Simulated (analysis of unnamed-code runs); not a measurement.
# Gap states of Bi_V in a monolayer of VBiO₄

Bi on a V site (Bi_V) in a single layer of VBiO₄, cut from the C2/c crystal, in a cell of 48 atoms before the defect (LDA). Dots mark filled levels, two electrons each.

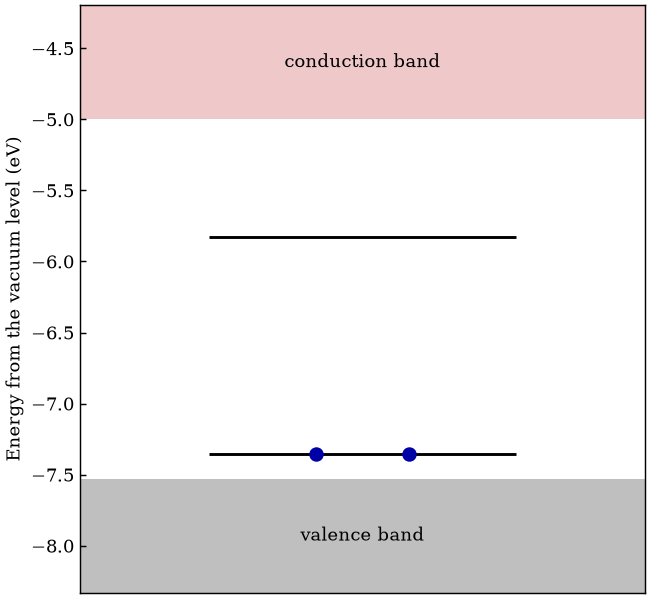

The host's gap runs from 7.53 to 5.00 eV below the vacuum, so it is 2.53 eV wide. Gaps by LDA fall short of measured ones as a rule, and spin–orbit coupling, left out here, shifts the band edges too. More than 0.15 eV from its edges the defect has one filled level, 0.18 eV above the valence edge, and one empty one, 1.70 eV above the valence edge. The layer was cut from the bulk crystal; whether it can stand alone isn't tested. These are one-particle levels of the neutral defect at the zone centre; they show where charge could go, not at which Fermi level the charge changes.

Unless a measurement is named, the values are calculated.

Measured cost of this study's runs, whether or not they are used above (cutoff 420 eV), all on 4 threads of Arm Neoverse V2, shared host:

| run | level | formula | atoms | charge | k-mesh | wall time |
| --- | --- | --- | --- | --- | --- | --- |
| cell relaxation | LDA | VBiO4 | 12 | 0 | 7×7×1 | 3 min |
| SCF | LDA | VBiO4 | 48 | 0 | 1×1×1 | 7.1 s |
| relaxation of atoms | LDA | VBiO4 | 48 | 0 | 1×1×1 | 38 s |
| SCF and bands | LDA | VBiO4 | 12 | 0 | 2×2×1 | 38 s |
| relaxation of atoms | LDA | V7Bi9O32 | 48 | 0 | 1×1×1 | 95 s |
| relaxation of atoms | LDA, spin-polarised | V7Bi9O32 | 48 | -1 | 1×1×1 | 3.3 min |
| SCF | LDA | V7Bi9O32 | 48 | 0 | 1×1×1 | 35 s |
